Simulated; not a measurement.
# Relaxation around Cu on the B site in BP

Cu on the B site in BP, a crystal with space group F4̄3m: neutral, in a supercell of 54 atoms. The atoms were relaxed with r²SCAN.

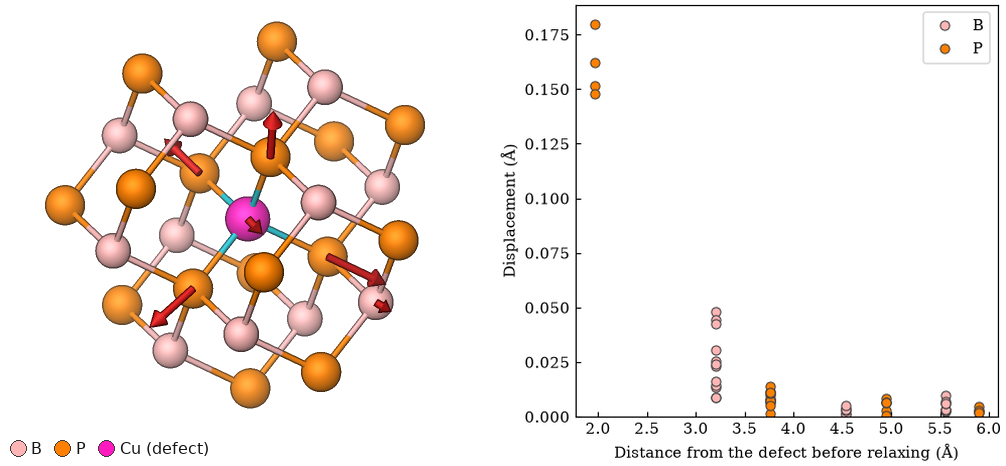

Left: the surroundings of the defect before relaxing, with arrows 8 times as long as the displacements. Right: how far each other atom moves.

The nearest neighbours of the Cu atom are four P. Their distance from it grows from 1.96 to 2.12 Å on average. The largest displacement of another atom is 0.18 Å; beyond 4.8 Å, half the shortest distance between a defect and its periodic image, no atom moves by more than 0.01 Å.

Run time: 3.9 min on 4 threads of Arm Neoverse V1, shared host (relaxation of atoms, r2SCAN, CuB26P27, 54 atoms, k-mesh 2×2×2, cutoff 500 eV).
